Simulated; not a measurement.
Band-structure calculation, with input and output: Ga2SiS

System: Ga2SiS (P-6m2, 4 atoms in the cell).
Method: DFT PBE, scalar-relativistic, plane waves, PAW, no spin polarisation.

The structure was made by a generator, so it may or may not be a known phase. Figures and captions count atoms from 1; the log counts them from 0 in places.

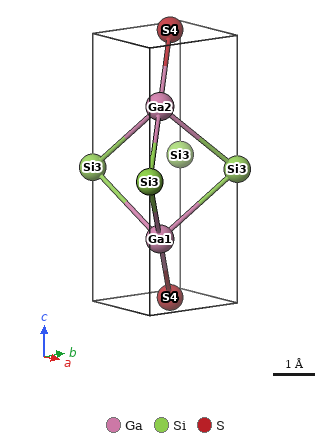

Figure 1. The structure as given in the input (ball-and-stick view of the cell of the calculation, seen slightly off an axis; atoms are numbered from 1 in the order of the input). An atom can appear more than once, as a periodic image. Near neighbours in the periodic cell (some may lie outside the picture): Ga has 3 S at 2.65 Å and 3 Si at 2.63 Å; Si has 6 Ga at 2.63 Å; S has 6 Ga at 2.65 Å.

### Input file
```yaml
crystal:
  lattice:
    - [3.5707033589, 0.0, 0.0]
    - [-1.7853516794, 3.0923198182, 0.0]
    - [0.0, 0.0, 6.6017952607]
  atoms:
    - { symbol: Ga, position: [0.6666666667, 0.3333333333, 0.2526057152] }
    - { symbol: Ga, position: [0.6666666667, 0.3333333333, 0.7473942848] }
    - { symbol: Si, position: [0.0, 0.0, 0.5] }
    - { symbol: S, position: [0.3333333333, 0.6666666667, 0.0] }
basis:
  ecutwfc: 420
kpoints:
  mp_grid: { grid: [18, 18, 8] }
  band_path:
    path:
      - [[0.0, 0.0, 0.0], [0.5, 0.0, 0.0], [0.33333333, 0.33333333, 0.0], [0.0, 0.0, 0.0], [0.0, 0.0, 0.5], [0.5, 0.0, 0.5], [0.33333333, 0.33333333, 0.5], [0.0, 0.0, 0.5]]
      - [[0.5, 0.0, 0.5], [0.5, 0.0, 0.0]]
      - [[0.33333333, 0.33333333, 0.5], [0.33333333, 0.33333333, 0.0]]
    npoints: 14
hamiltonian:
  xc: pbe
scf:
  occupations: { method: gaussian, width: 0.1 }
  n_extra_bands: 10
output:
  forces: true
  stress: true
  eigenvalues: true
  populations: true
  dos: { projected: true, de: 0.02, nscf_kmesh: { grid: [22, 22, 10] } }
  bader: true
  write_density: true
  write_potential: true
  elf: true
  volumetric_format: npy
```

Run on 1 thread of Intel Xeon @ 2.50GHz (Skylake/Cascade Lake), 189 GiB of memory available, shared host.

Command:
```bash
dft run input.yaml --threads 1 --pin off --max-ram 2560MiB --backend cpu --events-out ev --progress --plain --runs-dir out
```

### Output
```
scf.n_extra_bands = 10 over 18 filled bands (N_el = 36.0): the run solves 28 bands
Engine: dft, x86_64-unknown-linux-gnu
Pseudopotentials: kind: paw
Pseudopotential: Ga, paw, valence charge 13, recommended cutoff 420 eV (normal), Ga.paw
Pseudopotential: Si, paw, valence charge 4, recommended cutoff 420 eV (normal), Si.paw
Pseudopotential: S, paw, valence charge 6, recommended cutoff 420 eV (normal), S.paw
Functional definition: PBE
  parameter kappa = 0.804
  parameter beta = 0.06672455060314922
  exchange = pbe_x(kappa = kappa, mu = beta*pi^2/3)
  correlation = pbe_c(beta = beta)
Crystal: 4 atoms, lattice volume = 72.895 Å³
Basis set: ecut = 420 eV, 1385 PW (Γ), exchange–correlation on 48×48×90 points (8 copies of the dense FFT grid, shifted against one another)
Bands: 28, of which v1, the nominal top of the filled ones, is band 18 counted from 1 (17 counted from 0)
Symmetry: 12 space group operations
Space group: P-6m2 (ITA 187), of the structure as read, at distance tolerance 4.2e-5 Å
k-points: 185 of 2592 (time reversal used)
Non-local potential: Ga, projectors of the file, l = 0: 2, l = 1: 2, l = 2: 3, l = 3: 1
Non-local potential: Si, projectors of the file, l = 0: 2, l = 1: 2, l = 2: 2
Non-local potential: S, projectors of the file, l = 0: 2, l = 1: 2, l = 2: 2
PAW form: soft (Blöchl's): semilocal exchange-correlation on the pseudo side does not see the compensation charge
PAW one-centre angular grid: Ga, 590 points (default); XC on 64 Gauss nodes
PAW one-centre angular grid: Si, 110 points (default); XC on 64 Gauss nodes
PAW one-centre angular grid: S, 110 points (default); XC on 64 Gauss nodes
Initial density: superposition of atomic densities (neutral atoms: chi_scale 0, normalization atom), corrected by the library's trained network
Initial wavefunctions: pseudopotential atomic-orbital guess
Functional: x = pbe(κ = 0.804, μ = 0.2195149727645171), c = pbe(β = 0.06672455060314922)
SCF iter   1: F=—  HF=-9103.865541 eV  |F-HF|=—  |Δ(HF+E_count)|=         —  Δρ=1.88e-3  dr2=5.13e-3  ethr=1.77e-3  ⟨swp⟩=5.6  Hψ=23979  notcnv=0  defer=186
preconditioner: auto → Kerker (q_TF=auto, 2.426 Å⁻¹)  [metal: Δε(μ)=0.016 eV  Ē_g=16.223 eV  σ=0.100 eV  W_gap=0.09  n_scr=22 (ndim 8)  ℏωp=26.1 eV  f_vac=0.000  D(μ)=1.85/eV (n_scr^D=10)]
SCF iter   2: F=—  HF=-9103.864511 eV  |F-HF|=—  |Δ(HF+E_count)|=   1.03e-3  Δρ=1.32e-3  dr2=1.91e-3  ethr=1.42e-5  ⟨swp⟩=2.4  Hψ=8791  notcnv=0  defer=279
SCF iter   3: F=—  HF=-9103.864823 eV  |F-HF|=—  |Δ(HF+E_count)|=   3.11e-4  Δρ=8.27e-4  dr2=3.47e-4  ethr=5.30e-6  ⟨swp⟩=2.2  Hψ=7772  notcnv=0  defer=279
SCF iter   4: F=—  HF=-9103.864420 eV  |F-HF|=—  |Δ(HF+E_count)|=   4.03e-4  Δρ=3.05e-4  dr2=6.21e-5  ethr=9.63e-7  ⟨swp⟩=2.3  Hψ=7662  notcnv=0  defer=279
SCF iter   5: F=—  HF=-9103.864425 eV  |F-HF|=—  |Δ(HF+E_count)|=   5.74e-6  Δρ=8.65e-5  dr2=1.50e-5  ethr=1.73e-7  ⟨swp⟩=2.0  Hψ=7343  notcnv=0  defer=279
SCF iter   6: F=—  HF=-9103.864423 eV  |F-HF|=—  |Δ(HF+E_count)|=   1.99e-6  Δρ=3.53e-5  dr2=1.03e-6  ethr=4.16e-8  ⟨swp⟩=2.2  Hψ=7462  notcnv=0  defer=279
SCF iter   7: F=-9103.864423 eV  HF=-9103.864423 eV  |F-HF|=9.76e-9  |Δ(HF+E_count)|=   7.21e-9  Δρ=6.13e-6  dr2=5.80e-8  ethr=2.78e-10  ⟨swp⟩=10.8  Hψ=37703  notcnv=0
SCF 1 converged in 7 iterations: F = -9103.864423 eV  dr2 = 5.80e-8
  greatest PAW one-centre occupation: 0.995 electrons in one spin orbital (limit 2), on the Ga atom at site 0 (counted from 0), in its partial waves of l = 2
```

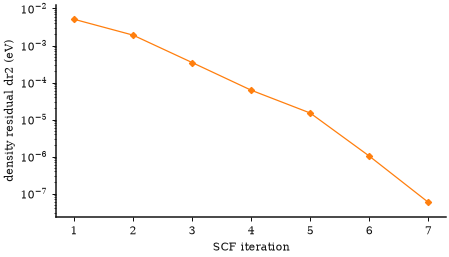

Figure 2. Convergence of the self-consistent field: density residual dr2 against the SCF iteration. The residual falls at every step.

```
NSCF: frozen V_eff on 129 k-points
NSCF: frozen V_eff on 312 k-points
SCF converged after 7 iterations
Free energy (F): -9103.864423 eV
Harris-Foulkes:  -9103.864423 eV  (|F-HF|=9.76e-9)
Internal energy: -9103.854909 eV  (E = F + TS)
E sigma→0 (E₀):  -9103.859666 eV
Entropy (-TS):   -0.009514 eV (-2.379 meV/atom)
Fermi energy:    8.769194 eV
--- Per-component energies (eV) ---
  E_band       = -70.142063
  E_kinetic    = 374.803365
  E_local      = -4108.053198  (includes V_loc(G=0)·N_el)
  E_nonlocal   = 902.531726
  E_hartree    = 1917.716994
  E_xc         = -289.899012
  E_vxc        = -249.176610  (∫ρ·V_xc dr)
  E_paw        = -5087.953225  (= ΣΔE_a)
  E_vpaw       = -825.681818  (= ΣTr[D̂ρ^β])
  E_aug_tail   = -0.000218  (compensation charges beyond the density's cutoff)
  E_ewald      = -2813.001341
  E_smearing   = -0.009514  (= −TS)
  E_closure    = 0.000000  (closes the sum)
  Σ components = -9103.864423   (vs F -9103.864423, Δ=0.00e0)
--- Forces (eV/Å), atoms counted from 1 ---
  atom   1  Ga     0.00000000    -0.00000000    -0.00012586
  atom   2  Ga     0.00000000    -0.00000000     0.00012586
  atom   3  Si     0.00000000     0.00000000     0.00000000
  atom   4  S     -0.00000000    -0.00000000     0.00000000
  max |Σ_I F_I| component: 1.85e-16 eV/Å
--- Stress (GPa, compression-positive) ---
        0.001601      -0.000000       0.000000
       -0.000000       0.001601       0.000000
        0.000000       0.000000      -0.002035
  P = ⅓ Tr σ = 0.0004 GPa (0.004 kbar)
--- Band table (eV; the first three rows and the last of 185) ---
  k-point 0: bands = ["-6.2116", "-6.1701", "-6.1701", "-6.1364", "-6.1364", "-6.1183", "-6.1183", "-6.0934", "-6.0879", "-6.0879", "-5.6209", "-1.5657", "0.4201", "7.0601", "7.1049", "7.1049", "8.1615", "10.7982", "10.7982", "13.2423", "14.1194", "14.1194", "14.3657", "14.4691", "14.4691", "14.7653", "16.6454", "16.6454"]
  k-point 1: bands = ["-6.2061", "-6.1686", "-6.1686", "-6.1374", "-6.1374", "-6.1175", "-6.1175", "-6.0972", "-6.0894", "-6.0894", "-5.6117", "-1.7162", "0.6914", "6.3697", "7.1076", "7.1076", "8.7929", "10.8109", "10.8109", "13.1291", "14.0594", "14.0594", "14.2062", "14.3238", "14.3238", "15.0271", "16.9261", "16.9261"]
  k-point 2: bands = ["-6.1909", "-6.1642", "-6.1642", "-6.1402", "-6.1402", "-6.1150", "-6.1150", "-6.1082", "-6.0935", "-6.0935", "-5.5886", "-1.9992", "1.3392", "5.3105", "7.1142", "7.1142", "9.6688", "10.8431", "10.8431", "12.8061", "13.9006", "13.9006", "14.0746", "14.0746", "14.0870", "15.4071", "17.6022", "17.6022"]
  k-point 184: bands = ["-6.3264", "-6.1946", "-6.1723", "-6.1673", "-6.1116", "-6.1036", "-6.1016", "-6.1010", "-6.0959", "-6.0948", "-3.7822", "1.8065", "1.9622", "2.3847", "3.6515", "3.8437", "7.4511", "8.2057", "8.2057", "9.2739", "9.9461", "11.4145", "14.6501", "17.2833", "17.5502", "17.9319", "18.6591", "19.5178"]
--- Löwdin populations: 4 sites ---
  site symbol       q [e]
     0     Ga     12.9508
     1     Ga     12.9508
     2     Si      3.9115
     3      S      6.0618
  spilling = 0.003474 (of n_electrons = 36.000000)
--- Bader charges: 4 sites ---
  site symbol  charge [e]  shift [e]
     0     Ga      0.5806     0.0003
     1     Ga      0.5806     0.0003
     2     Si     -0.2643     0.0003
     3      S     -0.8970     0.0004
  estimated error of the sums over rays = 6.9e-4 e
```

### File bader_charges.tsv
```
# site	symbol	x_ang	y_ang	z_ang	partial_charge_e	electrons	volume_ang3	relative_density_drop	shared_charge_e	partial_wave_shift_e
# quadrature_error_electrons = 6.9e-4
0	Ga	1.7854	1.0308	1.6677	0.58063	30.41937	15.13	-	0.58063	0.00034
1	Ga	1.7854	1.0308	4.9341	0.58063	30.41937	15.13	-	0.58063	0.00034
2	Si	0.0000	0.0000	3.3009	-0.26427	14.26427	20.38	-	-0.26427	0.00026
3	S	0.0000	2.0615	0.0000	-0.89698	16.89698	22.26	-	-0.89698	0.00042
```

### File populations.tsv
```
# site	symbol	l	j	q
# orbitals = lowdin
# n_electrons = 36.000000
# spilling = 0.003474
0	Ga	0_4S	-	1.292430
0	Ga	1_4P	-	1.667751
0	Ga	2_3D	-	9.990633
1	Ga	0_4S	-	1.292430
1	Ga	1_4P	-	1.667751
1	Ga	2_3D	-	9.990633
2	Si	0_3S	-	1.321551
2	Si	1_3P	-	2.589911
3	S	0_3S	-	1.691612
3	S	1_3P	-	4.370230
```

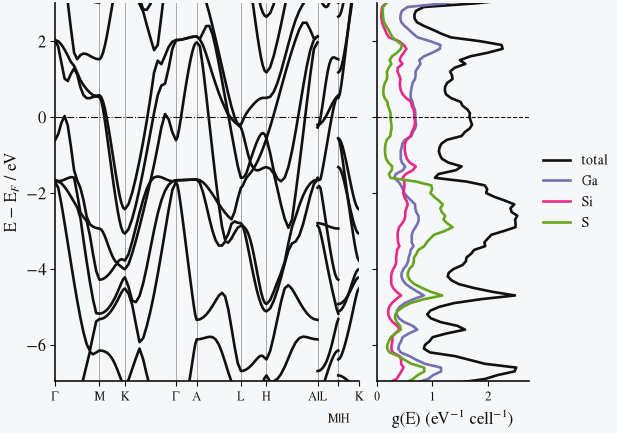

Figure 3. Band structure along Γ–M–K–Γ–A–L–H–A|L–M|H–K and density of states (projected on Löwdin-orthogonalised atomic shells), with energies from the Fermi level. Bands cross the Fermi level: a metal at this level of theory.

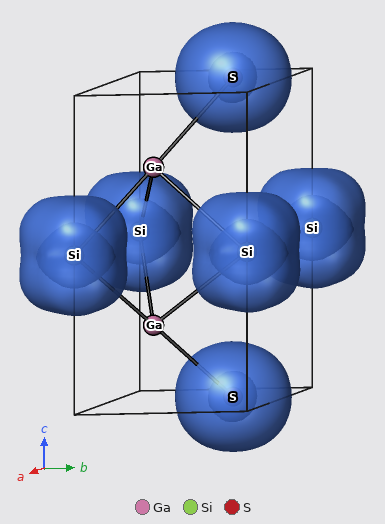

Figure 4. Isosurface of the ELF at 0.65 (blue), seen slightly off an axis. Only the valence region is drawn (cores and ρ < 0.01 e/Å³ removed). Sticks mark near contacts. The outline is the cell set on symmetry axes. Along the contacts the grid gives the following. Ga–Si (2.63 Å): the ELF is about 0.65 at the midpoint. Ga–S (2.65 Å): the ELF peaks at about 0.85 in the valence shell of S, 0.8 Å from its nucleus, and drops to about 0.25 between the two atoms; no shared pair; the contact is polar. Core electrons are frozen (PAW), so the fields are smoothed inside the atomic spheres.

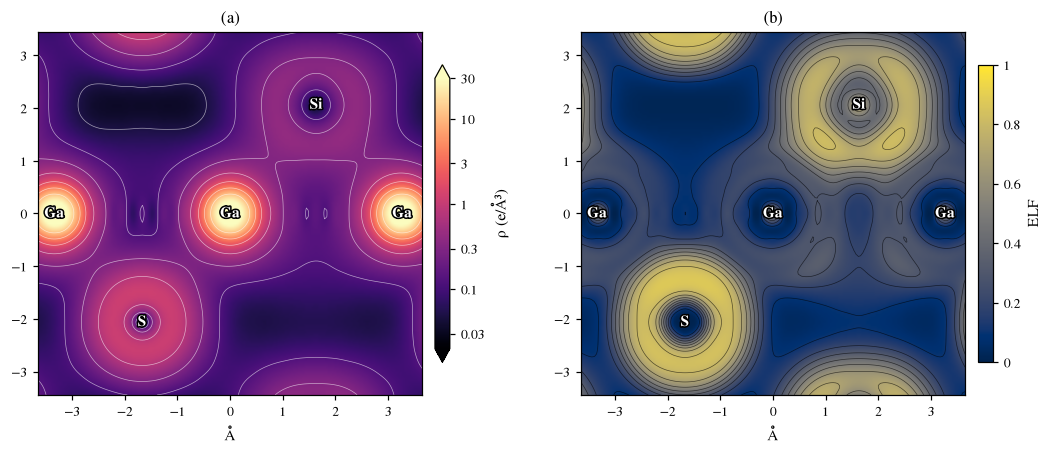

Figure 5. (a) valence pseudo-density; (b) electron localisation function on the (110) plane of the conventional cell. The section cuts through Ga, Si and S sites. Ga–Si (2.63 Å): ρ is about 0.31 e/Å³ halfway; the ELF is about 0.65 at the midpoint. Ga–S (2.65 Å): ρ at the midpoint is about 0.3 e/Å³; the ELF peaks at about 0.85 in the valence shell of S, 0.8 Å from its nucleus, and drops to about 0.25 between the two atoms (a polar contact without a shared pair, in a metal). Away from the nuclei the density in this plane falls to 0.03 e/Å³ at its lowest. The strong features right at Ga lie inside the PAW spheres (semicore, d or f shells) and say nothing about bonding.

### Summary

| quantity | value |
| --- | --- |
| outcome | converged |
| space group (tolerance 0.01 Å) | P-6m2 (187) |
| electrons treated | 36 |
| free energy | −9103.8644 eV |
| Fermi energy | 8.769 eV |
| gap on the k-point mesh | none (metallic) |
| pressure | 0.00 GPa |
| largest force (length of the vector) | under 0.001 eV/Å |
| wall time | 3.4 min |
| peak memory | 0.69 GiB |
